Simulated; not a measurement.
# Atoms in Ge₃N₄

Ge₃N₄ (space group P31c, No. 159); a = 8.304 Å and c = 6.006 Å. Cell and atoms were relaxed with PBE.

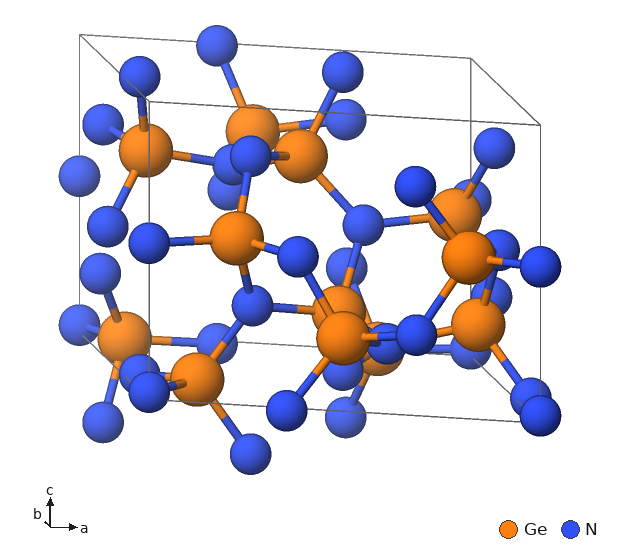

Thin lines mark the conventional cell. Atoms beyond the cell are drawn where they complete the neighbours of those inside.

## Questions

1. How many N atoms surround each Ge, and how are they arranged?
2. And seen from N: to which atoms is it bound?
3. Which formula do these two numbers give?

## Answers

1. Four N, at the corners of a tetrahedron, 1.84–1.87 Å away.
2. To three Ge.
3. Each Ge has 4 bonds to N and each N has 3 to Ge, so there are 4/3 N for each Ge: Ge₃N₄.

Whether Ge₃N₄ takes this structure at room conditions isn't tested here.

Run time: 44 s on 4 threads of AMD EPYC 9R45 (Zen 5), shared host (cell relaxation, PBE, Ge3N4, 28 atoms, k-mesh 4×4×5, cutoff 420 eV).
